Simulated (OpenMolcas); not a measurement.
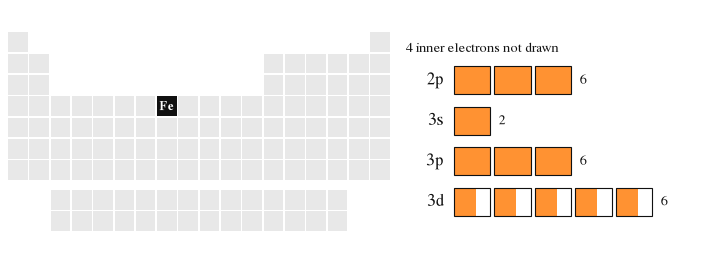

Left, the place of iron in the periodic table; right, the outer shells of the leading configuration of the lowest level: a box for each of the 2l + 1 orbitals, shaded by the share of the shell that is filled, with the electron count at the right.

**Multiconfigurational calculation for Fe²⁺ (part 1 of 2)**

- system: Fe²⁺, among 5 point charges of −0.75 e at 1.7 Å, square pyramid (C4v), axial distortion 0.96, whose field is part of the energies.
- method: state-averaged CASSCF, active space 6 electrons in the shell 3d, basis ANO-RCC-VDZP, DKH2 scalar Hamiltonian, spin-orbit coupling by RASSI with atomic mean-field integrals (OpenMolcas)

## Input
```
&GATEWAY
Coord
1

Fe 0.0 0.0 0.0
Basis=ANO-RCC-VDZP
Group=NoSym
NoMove
AngMom=0.0 0.0 0.0
AMFI
XField
5 Angstrom 0
1.700000 0.000000 0.000000 -0.750000
0.000000 1.700000 0.000000 -0.750000
-1.700000 0.000000 0.000000 -0.750000
0.000000 -1.700000 0.000000 -0.750000
0.000000 0.000000 1.632000 -0.750000
&SEWARD
&RASSCF
FileOrb=start.orb
Symmetry=1
Spin=5
nActEl=6 0 0
Inactive=9
Ras2=5
CIRoot=5 5 1
SDav=5
CIMx=300
Iter=120 100
PrWF=0.3
OrbListing=Nothing
MaxOrb=0
>>> COPY $Project.JobIph JOB001
&RASSCF
FileOrb=start.orb
Symmetry=1
Spin=3
nActEl=6 0 0
Inactive=9
Ras2=5
CIRoot=45 45 1
SDav=45
CIMx=300
Iter=120 100
PrWF=0.3
OrbListing=Nothing
MaxOrb=0
>>> COPY $Project.JobIph JOB002
&RASSCF
FileOrb=start.orb
Symmetry=1
Spin=1
nActEl=6 0 0
Inactive=9
Ras2=5
CIRoot=50 50 1
SDav=50
CIMx=300
Iter=120 100
PrWF=0.3
OrbListing=Nothing
MaxOrb=0
>>> COPY $Project.JobIph JOB003
&RASSI
NrOfJobIphs=3 5 45 50
1 2 3 4 5
1 2 3 4 5 6 7 8 9 10 11 12 13 14 15 16 17 18 19 20 21 22 23 24 25 26 27
28 29 30 31 32 33 34 35 36 37 38 39 40 41 42 43 44 45
1 2 3 4 5 6 7 8 9 10 11 12 13 14 15 16 17 18 19 20 21 22 23 24 25 26 27
28 29 30 31 32 33 34 35 36 37 38 39 40 41 42 43 44 45 46 47 48 49 50
IphNames
JOB001
JOB002
JOB003
EJob
SpinOrbit
DIPRint=1.0
SOCoupling=1000.0
Subsets=2
Property=9
'ANGMOM' 1 'ANGMOM' 2 'ANGMOM' 3 'MLTPL  1' 1 'MLTPL  1' 2 'MLTPL  1' 3
'AMFI' 1 'AMFI' 2 'AMFI' 3
SOProperty=3
'ANGMOM' 1 'ANGMOM' 2 'ANGMOM' 3
```

The file start.orb holds starting orbitals from an earlier step. A driver script formed the levels outside the program, from RASSI's spin-orbit matrix and the active-space energies, averaged over the components of each term or state.

Hardware: 1 thread of Arm Neoverse V1, 24 GiB of memory available, shared host.

Launched with:
```bash
OMP_NUM_THREADS=1 MOLCAS_MEM=1689 MOLCAS_PROJECT=a pymolcas a.inp > a.log  # once for each step of the input, in one work folder
```

## Log (extracts)
```
--- SEWARD ---
Basis set label: FE.ANO-RCC...5S4P2D1F.

      Electronic valence basis set:
      ------------------
      Associated Effective Charge  26.000000 au
      Associated Actual Charge     26.000000 au
      Nuclear Model: Point charge

      Shell  nPrim  nBasis  Cartesian Spherical Contaminant
         s      21       5        X
         p      15       4        X
         d      10       2                 X
         f       6       1                 X
                  Relativistic Douglas-Kroll-Hess integrals:
                    - DKH order of Hamiltonian: 2
                    - DKH order of Properties : 0
                  Atomic mean-field integrals
--- RASSCF ---
Wave function specifications:
      -----------------------------

      Number of closed shell electrons          18
      Number of electrons in active shells       6
      Max number of holes in RAS1 space          0
      Max nr of electrons in RAS3 space          0
      Number of inactive orbitals                9
      Number of active orbitals                  5
      Number of secondary orbitals              20
      Spin quantum number                      2.0
      State symmetry                             1
Orbital specifications:
      -----------------------

      Symmetry species                           1
                                                 a
      Frozen orbitals                            0
      Inactive orbitals                          9
      Active orbitals                            5
      RAS1 orbitals                              0
      RAS2 orbitals                              5
      RAS3 orbitals                              0
      Secondary orbitals                        20
      Deleted orbitals                           0
      Number of basis functions                 34
      Number of CSFs                             5
      Number of root(s) required                 5
      Iter CI   SX   CI       RASSCF       Energy    max ROT     max BLB   max BLB  Level Ln srch  Step   QN
          iter iter root      energy       change     param      element    value   shift minimum  type update
 Nr of preliminary CI iterations:   1
      Total energies have been shifted. Add                -1000.00 au
        1   1    8    0  -272.84029811    0.00E+00   9.37E-02   14  27 1  1.81E-01*  0.15   0.00    SX    NO
        2   1    8    0  -272.87355149   -3.33E-02*  4.42E-02    9  22 1  1.54E-01*  0.33   0.00    SX    NO
        3   1    8    0  -272.88441111   -1.09E-02* -3.00E-02    7  20 1 -8.52E-02*  0.20   0.00    SX    NO
        4   1    8    0  -272.88758270   -3.17E-03* -2.04E-02    9  22 1  6.01E-02*  0.28   0.00    SX    NO
        5   1    8    0  -272.88928308   -1.70E-03* -7.92E-03    8  21 1 -4.13E-02*  0.22   0.60    QN   YES
        6   1    7    0  -272.89061554   -1.33E-03* -2.63E-03   12  15 1 -1.55E-03*  0.25   1.03    QN   YES
        7   1    6    0  -272.89062836   -1.28E-05* -2.35E-03   12  15 1 -8.29E-04*  0.25   1.90    LS   YES
        8   1    6    0  -272.89063205   -3.68E-06* -4.86E-04    9  22 1  1.04E-03*  0.25   1.01    QN   YES
        9   1    5    0  -272.89063292   -8.70E-07* -7.70E-05    9  22 1  1.53E-04*  0.25   1.16    QN   YES
       10   1    4    0  -272.89063294   -2.80E-08* -1.10E-05   11  24 1  1.93E-05   0.25   1.08    QN   YES
       11   1    3    0  -272.89063294   -1.04E-09   2.76E-06   13  26 1  4.97E-06   0.25   1.14    QN   YES
      Convergence after 11 iterations
       12   1    3    0  -272.89063294   -5.28E-11   2.76E-06    9  22 1 -7.14E-07   0.25   1.14    QN   YES
      Natural orbitals and occupation numbers for root  1
      sym 1:   1.000000   2.000000   1.000000   1.000000   1.000000
      Natural orbitals and occupation numbers for root  2
      sym 1:   2.000000   1.000000   1.000000   1.000000   1.000000
      Natural orbitals and occupation numbers for root  3
      sym 1:   1.000000   1.000000   2.000000   1.000000   1.000000
::    RASSCF root number  1 Total energy:  -1272.90078721
::    RASSCF root number  2 Total energy:  -1272.90078721
::    RASSCF root number  3 Total energy:  -1272.89669001
::    RASSCF root number  4 Total energy:  -1272.88802051
::    RASSCF root number  5 Total energy:  -1272.86687978
--- RASSCF ---
Wave function specifications:
      -----------------------------

      Number of closed shell electrons          18
      Number of electrons in active shells       6
      Max number of holes in RAS1 space          0
      Max nr of electrons in RAS3 space          0
      Number of inactive orbitals                9
      Number of active orbitals                  5
      Number of secondary orbitals              20
      Spin quantum number                      1.0
      State symmetry                             1
Orbital specifications:
      -----------------------

      Symmetry species                           1
                                                 a
      Frozen orbitals                            0
      Inactive orbitals                          9
      Active orbitals                            5
      RAS1 orbitals                              0
      RAS2 orbitals                              5
      RAS3 orbitals                              0
      Secondary orbitals                        20
      Deleted orbitals                           0
      Number of basis functions                 34
      Number of CSFs                            45
      Number of root(s) required                45
      Iter CI   SX   CI       RASSCF       Energy    max ROT     max BLB   max BLB  Level Ln srch  Step   QN
          iter iter root      energy       change     param      element    value   shift minimum  type update
 Nr of preliminary CI iterations:   1
      Total energies have been shifted. Add                -1000.00 au
        1   1    8    0  -272.73686878    0.00E+00  -1.12E-02   14  27 1 -2.11E-02*  0.24   0.00    SX    NO
        2   1    8    0  -272.73748275   -6.14E-04* -4.63E-03    7  22 1 -2.23E-02*  0.22   0.00    SX    NO
        3   1    8    0  -272.73761647   -1.34E-04*  4.12E-03    7  22 1  1.14E-02*  0.23   0.00    SX    NO
        4   1    7    0  -272.73768022   -6.37E-05*  2.86E-03    9  21 1 -9.38E-03*  0.22   0.00    SX    NO
        5   1    7    0  -272.73771208   -3.19E-05* -1.20E-03    7  22 1  6.59E-03*  0.23   0.58    LS   YES
        6   1    6    0  -272.73774870   -3.66E-05*  2.98E-04   12  15 1 -1.79E-04*  0.23   1.01    QN   YES
        7   1    5    0  -272.73774891   -2.06E-07*  2.96E-04   12  15 1 -9.61E-05   0.23   1.99    LS   YES
        8   1    5    0  -272.73774897   -6.80E-08* -3.58E-05   14  27 1  5.17E-05   0.23   1.00    QN   YES
        9   1    4    0  -272.73774898   -8.97E-09  -1.42E-05    7  22 1  2.32E-05   0.23   1.33    QN   YES
      Convergence after  9 iterations
       10   1    4    0  -272.73774898   -7.50E-10  -1.42E-05    7  19 1 -1.13E-06   0.23   1.33    QN   YES
      Natural orbitals and occupation numbers for root  1
      sym 1:   1.813533   1.016464   1.147583   1.766548   0.255871
      Natural orbitals and occupation numbers for root  2
      sym 1:   0.255871   1.147583   1.813533   1.766548   1.016464
      Natural orbitals and occupation numbers for root  3
      sym 1:   0.415120   1.119064   1.795052   1.119064   1.551700
::    RASSCF root number  1 Total energy:  -1272.80718297
::    RASSCF root number  2 Total energy:  -1272.80718297
::    RASSCF root number  3 Total energy:  -1272.80086194
::    RASSCF root number  4 Total energy:  -1272.80086118
::    RASSCF root number  5 Total energy:  -1272.79834180
::    RASSCF root number  6 Total energy:  -1272.79733681
::    RASSCF root number  7 Total energy:  -1272.79733681
::    RASSCF root number  8 Total energy:  -1272.79423438
::    RASSCF root number  9 Total energy:  -1272.79423438
::    RASSCF root number 10 Total energy:  -1272.79167459
::    RASSCF root number 11 Total energy:  -1272.79029642
::    RASSCF root number 12 Total energy:  -1272.78420780
::    RASSCF root number 13 Total energy:  -1272.78420780
::    RASSCF root number 14 Total energy:  -1272.78245489
::    RASSCF root number 15 Total energy:  -1272.78004883
::    RASSCF root number 16 Total energy:  -1272.77664373
::    RASSCF root number 17 Total energy:  -1272.77660660
::    RASSCF root number 18 Total energy:  -1272.77660660
::    RASSCF root number 19 Total energy:  -1272.77183097
::    RASSCF root number 20 Total energy:  -1272.77183097
::    RASSCF root number 21 Total energy:  -1272.76769815
::    RASSCF root number 22 Total energy:  -1272.76769815
::    RASSCF root number 23 Total energy:  -1272.76750786
::    RASSCF root number 24 Total energy:  -1272.76671087
::    RASSCF root number 25 Total energy:  -1272.76613692
::    RASSCF root number 26 Total energy:  -1272.75710167
::    RASSCF root number 27 Total energy:  -1272.75558613
::    RASSCF root number 28 Total energy:  -1272.75418305
::    RASSCF root number 29 Total energy:  -1272.75359630
::    RASSCF root number 30 Total energy:  -1272.75359630
--- RASSCF ---
Wave function specifications:
      -----------------------------

      Number of closed shell electrons          18
      Number of electrons in active shells       6
      Max number of holes in RAS1 space          0
      Max nr of electrons in RAS3 space          0
      Number of inactive orbitals                9
      Number of active orbitals                  5
      Number of secondary orbitals              20
      Spin quantum number                      0.0
      State symmetry                             1
Orbital specifications:
      -----------------------

      Symmetry species                           1
                                                 a
      Frozen orbitals                            0
      Inactive orbitals                          9
      Active orbitals                            5
      RAS1 orbitals                              0
      RAS2 orbitals                              5
      RAS3 orbitals                              0
      Secondary orbitals                        20
      Deleted orbitals                           0
      Number of basis functions                 34
      Number of CSFs                            50
      Number of root(s) required                50
      Iter CI   SX   CI       RASSCF       Energy    max ROT     max BLB   max BLB  Level Ln srch  Step   QN
          iter iter root      energy       change     param      element    value   shift minimum  type update
 Nr of preliminary CI iterations:   1
      Total energies have been shifted. Add                -1000.00 au
        1   1    7    0  -272.66174529    0.00E+00  -4.02E-03   14  27 1 -7.16E-03*  0.22   0.00    SX    NO
        2   1    7    0  -272.66189175   -1.46E-04*  2.08E-03    7  22 1 -1.13E-02*  0.21   0.00    SX    NO
        3   1    7    0  -272.66192532   -3.36E-05*  1.70E-03    7  22 1  6.10E-03*  0.21   0.00    SX    NO
        4   1    7    0  -272.66194215   -1.68E-05*  1.27E-03    7  22 1 -5.11E-03*  0.21   0.00    SX    NO
        5   1    7    0  -272.66195125   -9.09E-06*  5.42E-04    7  22 1  3.72E-03*  0.21   0.57    LS   YES
        6   1    5    0  -272.66196303   -1.18E-05* -1.13E-04   14  15 1  6.73E-05   0.21   1.00    QN   YES
        7   1    5    0  -272.66196308   -5.08E-08* -1.17E-04   14  15 1  3.63E-05   0.21   2.03    LS   YES
        8   1    5    0  -272.66196310   -1.77E-08*  1.08E-05    7  22 1  2.64E-05   0.21   1.00    QN   YES
        9   1    4    0  -272.66196310   -1.77E-09   4.24E-06    7  22 1  1.07E-05   0.21   1.33    QN   YES
      Convergence after  9 iterations
       10   1    4    0  -272.66196310   -1.40E-10   4.24E-06    3  25 1  4.52E-07   0.21   1.33    QN   YES
      Natural orbitals and occupation numbers for root  1
      sym 1:   0.134426   1.876239   1.877079   1.876239   0.236018
      Natural orbitals and occupation numbers for root  2
      sym 1:   0.945479   1.848641   1.827476   1.130470   0.247933
      Natural orbitals and occupation numbers for root  3
      sym 1:   0.247933   1.130470   1.827476   1.848641   0.945479
::    RASSCF root number  1 Total energy:  -1272.76426254
::    RASSCF root number  2 Total energy:  -1272.75912403
::    RASSCF root number  3 Total energy:  -1272.75912403
::    RASSCF root number  4 Total energy:  -1272.75300154
::    RASSCF root number  5 Total energy:  -1272.75254440
::    RASSCF root number  6 Total energy:  -1272.75107247
::    RASSCF root number  7 Total energy:  -1272.74840022
::    RASSCF root number  8 Total energy:  -1272.74840022
::    RASSCF root number  9 Total energy:  -1272.74480542
::    RASSCF root number 10 Total energy:  -1272.74123076
::    RASSCF root number 11 Total energy:  -1272.74003852
::    RASSCF root number 12 Total energy:  -1272.73994471
::    RASSCF root number 13 Total energy:  -1272.73994471
::    RASSCF root number 14 Total energy:  -1272.73277108
::    RASSCF root number 15 Total energy:  -1272.73004634
::    RASSCF root number 16 Total energy:  -1272.72674162
::    RASSCF root number 17 Total energy:  -1272.72674162
::    RASSCF root number 18 Total energy:  -1272.72641933
::    RASSCF root number 19 Total energy:  -1272.72399883
::    RASSCF root number 20 Total energy:  -1272.72329693
::    RASSCF root number 21 Total energy:  -1272.72265638
::    RASSCF root number 22 Total energy:  -1272.72265638
::    RASSCF root number 23 Total energy:  -1272.71169296
::    RASSCF root number 24 Total energy:  -1272.70623144
::    RASSCF root number 25 Total energy:  -1272.69585807
::    RASSCF root number 26 Total energy:  -1272.69585807
::    RASSCF root number 27 Total energy:  -1272.69412368
::    RASSCF root number 28 Total energy:  -1272.67865677
::    RASSCF root number 29 Total energy:  -1272.67494789
::    RASSCF root number 30 Total energy:  -1272.67494789
```

(Continued in part 2.) Outcome of the run: converged.

The OpenMolcas run behind this needed 27 s (wall time) on one thread of Arm Neoverse V1. The machine was shared with other jobs.
